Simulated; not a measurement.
## Molecular dynamics, with input and output: C3H4F4 (part 1 of 2)

The run: molecular dynamics of C3H4F4. Method and program: RKS revPBE/def2-SVP.

The geometry comes from this level: PBE0-D4/def2-TZVP. Figures and captions count atoms from 1; the log counts them from 0 in places.

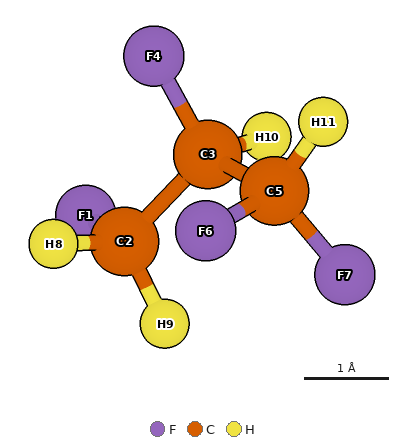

The starting structure (ball-and-stick view, seen at a tilt; atoms are numbered from 1 in the order of the input). Bond lengths as drawn: C–C 1.51 to 1.52 Å, C–F 1.35 to 1.38 Å and C–H 1.09 Å.

Results in brief

```csv
quantity,value
outcome,finished
mean temperature over the second half,177 K
trajectory,"20 steps, 40 fs"
ensemble,nvt_nose_hoover
temperature in the input,300 K
time step,2 fs
potential energy (last step),−14027.6135 eV
SCF solution under orbital rotations (last step),stable
largest force (length of the vector) (last step),2.233 eV/Å
dipole moment (last step),1.05 D
hardware,"4 threads of Arm Neoverse V2, 23 GiB of memory available, shared host"
wall time,29 s (CPU time 1.8 min)
peak memory,0.16 GiB
```

Remarks

So short a trajectory is not equilibrated. The temperature stays far from the 300 K of the thermostat over the second half: the run isn't equilibrated.

Input file
```yaml
crystal:
  periodic: [false, false, false]
  atoms:
    - {symbol: F, position_ang: [-2.164978, -0.677137, 0.809616]}
    - {symbol: C, position_ang: [-0.796703, -0.533407, 0.821546]}
    - {symbol: C, position_ang: [-0.370747, 0.325846, -0.339012]}
    - {symbol: F, position_ang: [-0.699995, 1.642998, -0.107378]}
    - {symbol: C, position_ang: [1.124244, 0.264393, -0.592503]}
    - {symbol: F, position_ang: [1.813609, 0.446857, 0.558032]}
    - {symbol: F, position_ang: [1.441986, -0.961840, -1.073367]}
    - {symbol: H, position_ang: [-0.502235, -0.068391, 1.764628]}
    - {symbol: H, position_ang: [-0.339265, -1.523327, 0.737972]}
    - {symbol: H, position_ang: [-0.886574, 0.002163, -1.249045]}
    - {symbol: H, position_ang: [1.446159, 1.024845, -1.309990]}
basis:
  gaussian: {orbitals: def2-SVP}
hamiltonian: {xc: {name: revPBE}}
md: {timestep: 2 fs, n_steps: 20, ensemble: nvt_nose_hoover, temperature: 300, initial_velocities: maxwell_boltzmann, seed: 283}
```

Launched with:
```bash
dft run in.yaml --threads 4 --pin off --events-out ev --progress --plain --max-ram 11315MiB
```

Log
```
Functional definition: revPBE
  name "revPBE"
  cite "Zhang & Yang, Phys. Rev. Lett. 80, 890 (1998) doi:10.1103/PhysRevLett.80.890"
  cite "Perdew, Burke & Ernzerhof, Phys. Rev. Lett. 77, 3865 (1996) doi:10.1103/PhysRevLett.77.3865"
  parameter kappa = 1.245
  parameter beta = 0.06672455060314922
  exchange = pbe_x(kappa = kappa, mu = beta*pi^2/3)
  correlation = pbe_c(beta = beta)
1298 factors; their error is unknown
mean field evaluation 1: about -14024.3768 eV, gradient 4.1e1 eV
mean field evaluation 2: about -14023.5898 eV, gradient 4.6e1 eV
mean field evaluation 4: about -14027.9044 eV, gradient 2.8e0 eV
mean field evaluation 8: about -14027.9178 eV, gradient 3.1e-2 eV
mean field evaluation 16: about -14027.8281 eV, gradient 3.3e-4 eV
mean field -14027.82812505 eV, -515.5131751921 hartree, gradient 5.0e-5 eV, S^2 0.000000; 0 other end points of the search recorded, 0 dependent functions left out
the calculation of the forces begins
reference -14027.82815417 eV, -515.5131762623 hartree; 29, 29 occupied and 89, 89 virtual orbitals, 1298 factors
md step     0: t =     0.00 fs  T =   300.0 K  F+E_penalty+E_count = -14027.82812505 eV  E_kin = 0.349002 eV  conserved = -14027.47912305 eV  (27 SCF iters)
these checks for a lower state are left out or cut short: starts, cluster_reference, orbital_swaps, neighbouring_geometries, increment
1298 factors; their error is unknown
mean field -14027.77157106 eV, -515.5110968713 hartree, gradient 2.3e-5 eV, S^2 0.000000; 0 other end points of the search recorded, 0 dependent functions left out
[... from here on the field's lines of each further geometry are left out, up to the last ...]
md step     1: t =     2.00 fs  T =   258.1 K  F+E_penalty+E_count = -14027.77157106 eV  E_kin = 0.300211 eV  conserved = -14027.47136434 eV  (30 SCF iters)
md step     2: t =     4.00 fs  T =   193.1 K  F+E_penalty+E_count = -14027.69773696 eV  E_kin = 0.224620 eV  conserved = -14027.47315434 eV  (29 SCF iters)
md step     3: t =     6.00 fs  T =   126.9 K  F+E_penalty+E_count = -14027.61283470 eV  E_kin = 0.147641 eV  conserved = -14027.46530522 eV  (31 SCF iters)
md step     4: t =     8.00 fs  T =   121.3 K  F+E_penalty+E_count = -14027.60882422 eV  E_kin = 0.141136 eV  conserved = -14027.46792445 eV  (31 SCF iters)
md step     5: t =    10.00 fs  T =   156.6 K  F+E_penalty+E_count = -14027.65629133 eV  E_kin = 0.182226 eV  conserved = -14027.47451805 eV  (31 SCF iters)
md step     6: t =    12.00 fs  T =   180.1 K  F+E_penalty+E_count = -14027.67790455 eV  E_kin = 0.209462 eV  conserved = -14027.46923201 eV  (31 SCF iters)
md step     7: t =    14.00 fs  T =   200.5 K  F+E_penalty+E_count = -14027.70825493 eV  E_kin = 0.233230 eV  conserved = -14027.47626741 eV  (31 SCF iters)
md step     8: t =    16.00 fs  T =   188.7 K  F+E_penalty+E_count = -14027.68727482 eV  E_kin = 0.219563 eV  conserved = -14027.46947933 eV  (31 SCF iters)
md step     9: t =    18.00 fs  T =   181.5 K  F+E_penalty+E_count = -14027.67965889 eV  E_kin = 0.211172 eV  conserved = -14027.47081966 eV  (30 SCF iters)
md step    10: t =    20.00 fs  T =   183.6 K  F+E_penalty+E_count = -14027.68341474 eV  E_kin = 0.213578 eV  conserved = -14027.47279587 eV  (31 SCF iters)
md step    11: t =    22.00 fs  T =   173.1 K  F+E_penalty+E_count = -14027.66705318 eV  E_kin = 0.201364 eV  conserved = -14027.46932730 eV  (31 SCF iters)
md step    12: t =    24.00 fs  T =   172.1 K  F+E_penalty+E_count = -14027.66938776 eV  E_kin = 0.200253 eV  conserved = -14027.47350031 eV  (30 SCF iters)
md step    13: t =    26.00 fs  T =   164.3 K  F+E_penalty+E_count = -14027.65546184 eV  E_kin = 0.191180 eV  conserved = -14027.46942702 eV  (31 SCF iters)
md step    14: t =    28.00 fs  T =   170.6 K  F+E_penalty+E_count = -14027.66170515 eV  E_kin = 0.198478 eV  conserved = -14027.46922268 eV  (31 SCF iters)
md step    15: t =    30.00 fs  T =   199.2 K  F+E_penalty+E_count = -14027.69786744 eV  E_kin = 0.231690 eV  conserved = -14027.47318989 eV  (31 SCF iters)
md step    16: t =    32.00 fs  T =   207.5 K  F+E_penalty+E_count = -14027.70483879 eV  E_kin = 0.241337 eV  conserved = -14027.47170286 eV  (31 SCF iters)
md step    17: t =    34.00 fs  T =   209.5 K  F+E_penalty+E_count = -14027.70708577 eV  E_kin = 0.243698 eV  conserved = -14027.47287583 eV  (29 SCF iters)
md step    18: t =    36.00 fs  T =   189.1 K  F+E_penalty+E_count = -14027.68323639 eV  E_kin = 0.220044 eV  conserved = -14027.47397452 eV  (30 SCF iters)
md step    19: t =    38.00 fs  T =   143.6 K  F+E_penalty+E_count = -14027.62200232 eV  E_kin = 0.167044 eV  conserved = -14027.46688452 eV  (30 SCF iters)
the calculation of the forces begins
reference -14027.61349201 eV, -515.5052875734 hartree; 29, 29 occupied and 89, 89 virtual orbitals, 1298 factors
1298 factors; their error is unknown
mean field evaluation 192: about -14027.6135 eV, gradient 1.2e-2 eV
mean field -14027.61346370 eV, -515.5052865331 hartree, gradient 2.8e-5 eV, S^2 0.000000; 1 other end points of the search recorded, 0 dependent functions left out
the calculation of the forces begins
reference -14027.61349201 eV, -515.5052875734 hartree; 29, 29 occupied and 89, 89 virtual orbitals, 1298 factors
md step    20: t =    40.00 fs  T =   134.1 K  F+E_penalty+E_count = -14027.61346370 eV  E_kin = 0.156015 eV  conserved = -14027.47040233 eV  (30 SCF iters)
```

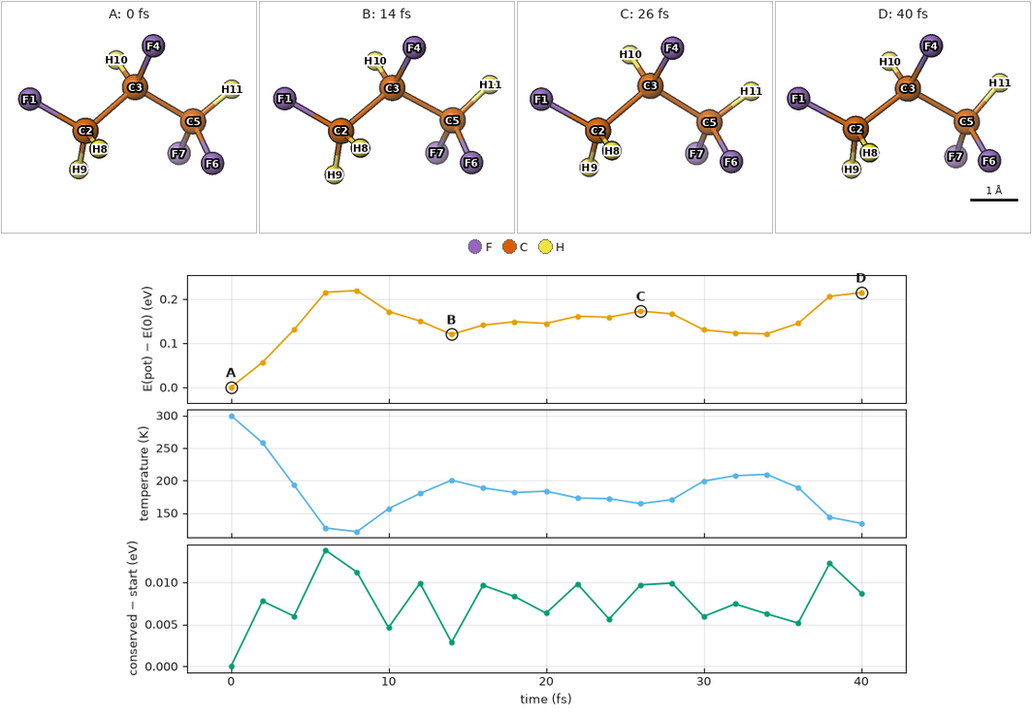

Frames of the molecular dynamics (ball-and-stick, seen at a tilt) above the curves, on which the letters mark them. The trajectory kept here has 21 frames over 40 fs. The temperature starts at 300 K, ranges from 121 to 300 K and averages 177 K over the second half. The potential energy ends 0.215 eV above its first value. The conserved quantity stays within 0.014 eV. After an unweighted best fit of the last frame on the first, the root-mean-square displacement is 0.10 Å.

```
Total energy: -14027.61349201 eV, -515.5052875734 hartree
Atom 0 at    -2.267627    -0.716925     0.849596 Å, force     0.544057     0.175169    -0.259184 eV/Å
Atom 1 at    -0.883127    -0.560359     0.802715 Å, force     0.228365    -1.077188     0.713206 eV/Å
Atom 2 at    -0.379626     0.313033    -0.285054 Å, force    -0.611984     0.446240    -2.100203 eV/Å
Atom 3 at    -0.642285     1.712885    -0.085933 Å, force     0.086491    -1.353959    -0.077912 eV/Å
Atom 4 at     1.125716     0.240123    -0.608272 Å, force    -0.061747    -0.419889     0.047328 eV/Å
Atom 5 at     1.831211     0.524950     0.535006 Å, force     0.220249    -0.211013    -0.500378 eV/Å
Atom 6 at     1.538922    -1.017798    -1.117067 Å, force    -0.611507     1.323921     0.738914 eV/Å
Atom 7 at    -0.504644    -0.213197     1.757790 Å, force    -0.034768     0.604929     0.943849 eV/Å
Atom 8 at    -0.365005    -1.553031     0.705320 Å, force    -0.433966     0.058559    -0.355105 eV/Å
Atom 9 at    -0.881028    -0.037687    -1.253732 Å, force     0.118002     0.592985     0.675983 eV/Å
Atom 10 at     1.275035     1.017723    -1.396544 Å, force     0.556809    -0.139753     0.173502 eV/Å
Dipole moment:     0.126527    -0.085723    -0.156477 e Å
```

Trajectory as extended XYZ (Å, eV, eV/Å), 21 frames, from step=0 to step=20
```
11
Properties=species:S:1:pos:R:3:forces:R:3 step=0 time_fs=0.0 energy=-14027.82812 temperature=300.0
F    -2.1650   -0.6771    0.8096   -0.6565  -0.0884   0.0286
C    -0.7967   -0.5334    0.8215   -0.3554  -0.0842  -0.0970
C    -0.3707    0.3258   -0.3390    0.1768   0.1140   0.0933
F    -0.7000    1.6430   -0.1074   -0.2271   0.7357   0.1275
C     1.1242    0.2644   -0.5925   -0.0751  -0.0563  -0.0365
F     1.8136    0.4469    0.5580    0.4283   0.2071   0.7474
F     1.4420   -0.9618   -1.0734    0.2025  -0.7945  -0.3939
H    -0.5022   -0.0684    1.7646    0.2932   0.2677   0.5175
H    -0.3393   -1.5233    0.7380    0.3452  -0.5345  -0.0288
H    -0.8866    0.0022   -1.2490   -0.2787  -0.2774  -0.4856
H     1.4462    1.0248   -1.3100    0.1469   0.5109  -0.4726
11
Properties=species:S:1:pos:R:3:forces:R:3 step=1 time_fs=2.0 energy=-14027.77157 temperature=258.1
F    -2.1724   -0.6778    0.8160   -0.5230  -0.2635  -0.2967
C    -0.7993   -0.5442    0.8126   -0.2830   0.6826   1.1528
C    -0.3575    0.3069   -0.3430   -0.2322   1.0908   0.7808
F    -0.6889    1.6472   -0.1057   -0.1868   0.0890  -0.0396
C     1.1155    0.2757   -0.5955    0.6003  -0.4607   0.1712
F     1.8133    0.4507    0.5573    0.3311   0.2439   0.5791
F     1.4392   -0.9608   -1.0719    0.2266  -0.4953  -0.4439
H    -0.5621   -0.0058    1.7775    0.4018  -0.5026  -0.4817
H    -0.3243   -1.5314    0.7309    0.2039  -0.3883   0.1958
H    -0.8570   -0.0163   -1.2374   -0.6819  -0.3798  -1.1280
H     1.4295    1.0502   -1.3034    0.1433   0.3838  -0.4897
11
Properties=species:S:1:pos:R:3:forces:R:3 step=2 time_fs=4.0 energy=-14027.69774 temperature=193.1
F    -2.1808   -0.6789    0.8218   -0.3361  -0.3974  -0.5206
C    -0.8029   -0.5529    0.8073   -0.0989   0.5946   1.6229
C    -0.3451    0.2915   -0.3445   -1.4801   1.3018  -0.1234
F    -0.6782    1.6516   -0.1042   -0.1666  -0.4420  -0.1681
C     1.1087    0.2854   -0.5979    1.4330  -0.2909  -0.1782
F     1.8136    0.4550    0.5578    0.2315   0.2679   0.3672
F     1.4368   -0.9607   -1.0714    0.2600  -0.1844  -0.4516
H    -0.6065    0.0375    1.7720    0.5875  -0.9046  -0.7913
H    -0.3015   -1.5544    0.7314   -0.2045   0.2692   0.3551
H    -0.8535   -0.0492   -1.2689   -0.1632   0.0799  -0.1424
H     1.4183    1.0902   -1.3155   -0.0628  -0.2941   0.0305
11
Properties=species:S:1:pos:R:3:forces:R:3 step=3 time_fs=6.0 energy=-14027.61283 temperature=126.9
F    -2.1900   -0.6809    0.8265   -0.1541  -0.4670  -0.6181
C    -0.8068   -0.5596    0.8073   -0.1013   0.2251   1.0765
C    -0.3374    0.2802   -0.3464   -2.3614   1.2614  -0.9391
F    -0.6678    1.6550   -0.1029   -0.1887  -0.7933  -0.2464
C     1.1065    0.2943   -0.6009    1.8050  -0.3171  -0.3243
F     1.8144    0.4599    0.5591    0.1569   0.2878   0.1662
F     1.4349   -0.9611   -1.0718    0.3153   0.0665  -0.4415
H    -0.6284    0.0462    1.7362    0.7802  -0.6559  -0.1598
H    -0.2865   -1.5671    0.7455   -0.4480   0.5801   0.3695
H    -0.8562   -0.0792   -1.3058    0.3120   0.4966   0.7868
H     1.4047    1.1190   -1.3265   -0.1159  -0.6843   0.3301
11
Properties=species:S:1:pos:R:3:forces:R:3 step=4 time_fs=8.0 energy=-14027.60882 temperature=121.3
F    -2.1994   -0.6838    0.8300    0.0484  -0.4544  -0.5803
C    -0.8110   -0.5656    0.8107   -0.3949   0.0449  -0.0570
C    -0.3373    0.2730   -0.3513   -2.2335   1.2927  -0.8032
F    -0.6577    1.6569   -0.1022   -0.2651  -0.9503  -0.2879
C     1.1101    0.3021   -0.6049    1.4658  -0.8237   0.0529
F     1.8155    0.4653    0.5606    0.1178   0.3026  -0.0022
F     1.4337   -0.9613   -1.0730    0.3926   0.2191  -0.4334
H    -0.6205    0.0298    1.6942    0.8766   0.0590   0.9667
H    -0.2887   -1.5575    0.7737   -0.3429   0.2181   0.2430
H    -0.8470   -0.0901   -1.3127    0.2530   0.5543   0.7734
H     1.3867    1.1216   -1.3248    0.0822  -0.4623   0.1281
11
Properties=species:S:1:pos:R:3:forces:R:3 step=5 time_fs=10.0 energy=-14027.65629 temperature=156.6
F    -2.2088   -0.6877    0.8323    0.3071  -0.3589  -0.4330
C    -0.8164   -0.5714    0.8140   -0.6270   0.7802  -0.2157
C    -0.3444    0.2700   -0.3588   -1.1950   1.4841   0.3017
F    -0.6483    1.6568   -0.1021   -0.3838  -0.9382  -0.3030
C     1.1184    0.3073   -0.6088    0.6490  -1.5774   0.7311
F     1.8169    0.4714    0.5622    0.1084   0.3010  -0.1373
F     1.4333   -0.9610   -1.0752    0.4822   0.2674  -0.4202
H    -0.5790    0.0157    1.6892    0.5945   0.2025   1.0082
H    -0.3040   -1.5396    0.8113   -0.0153  -0.5479   0.0289
H    -0.8281   -0.0798   -1.2899   -0.3102   0.2428  -0.1858
H     1.3718    1.1065   -1.3183    0.3902   0.1445  -0.3748
```
